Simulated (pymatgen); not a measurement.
# Sc₂MnRh₅B₂ seen with X-rays and with neutrons

Sc₂MnRh₅B₂ (space group P4/mbm, No. 127); a = 9.371 Å and c = 3.059 Å. Both patterns were computed from this one structure by kinematic theory, for Cu Kα radiation (1.5418 Å) and neutrons of 1.909 Å (nuclear scattering alone). The axis Q = 4π sin θ/λ doesn’t depend on the wavelength, so lines of the same planes stand at the same place.

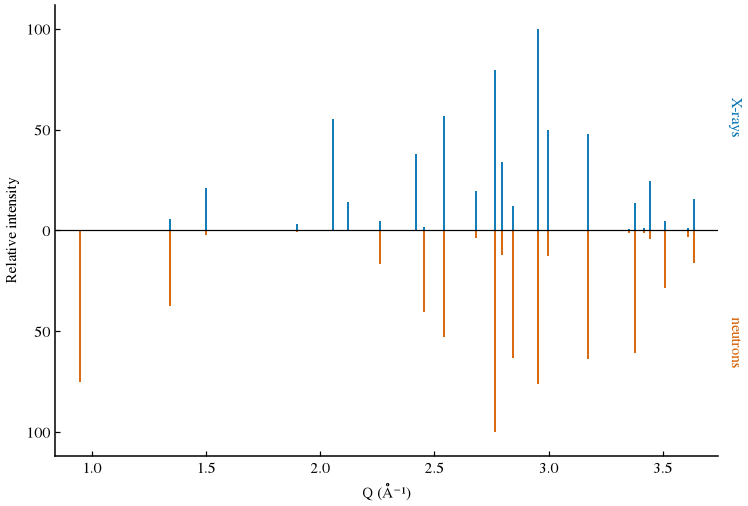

In the range that both cover, (311) (d = 2.128 Å) is the strongest line with X-rays and (410) (d = 2.273 Å) with neutrons. (330) goes from 12 % with X-rays to 63 % with neutrons. (420) goes from 50 % with X-rays to 13 % with neutrons. X-rays scatter from electrons, so Rh with 45 of them outweighs B with 5, and the atoms' scattering falls off towards high Q. Neutrons scatter from nuclei, without such a fall-off, and with scattering lengths that have nothing to do with the number of electrons: 5.9 fm for Rh, −3.7 fm for Mn, 12.3 fm for Sc and 5.3 fm for B. The negative sign of Mn means a phase opposite to that of the other nuclei. The X-ray pattern was computed with B factors of 1.3 to 1.7 Å², the neutron pattern with the atoms at rest. Both patterns are scaled to their strongest line in the range shown; lines under about 0.5 % are missing.

Measured cost of the runs behind these results (pymatgen, Sc2MnB2Rh5), all on 1 thread of Intel Xeon Platinum 8488C (Sapphire Rapids), shared host:

| run | wall time |
| --- | --- |
| X-ray powder pattern | 1.3 s |
| neutron powder pattern | 1.3 s |
